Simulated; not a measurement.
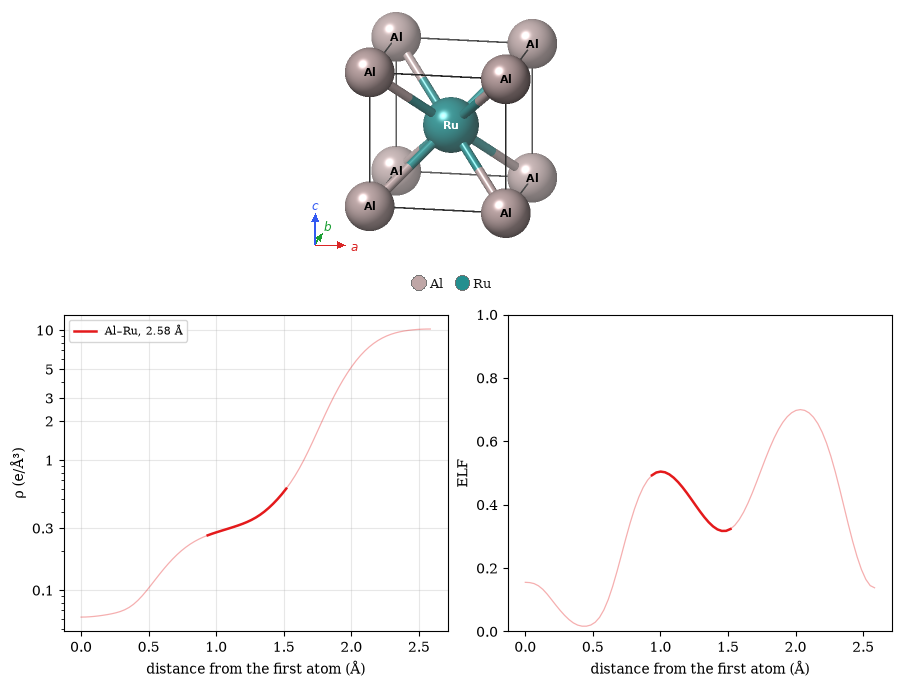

AlRu. Valence electron density and electron localisation function along straight lines between neighbouring atoms. Thin, pale parts lie inside the atomic spheres. The structure is drawn too.

Space group Pm-3m; started from the measured structure prototype, which need not be the ambient phase; computed pressure about 5 GPa in this cell; computed without spin polarisation.

The calculation used an electronic-structure code, DFT, PBE, plane waves, PAW.

The density is the valence pseudo-density of a PAW calculation; it isn't the true density close to the nuclei.

Q: What can be read from the curves?

A: Al–Ru (2.58 Å): the density is about 0.36 e/Å³ at the midpoint; the ELF is about 0.40 at the midpoint.

The PBE band structure behind this (2 atoms in its input) needed 1.4 s on one thread of Arm Neoverse V2. The host was shared with other jobs. The program was a development build.
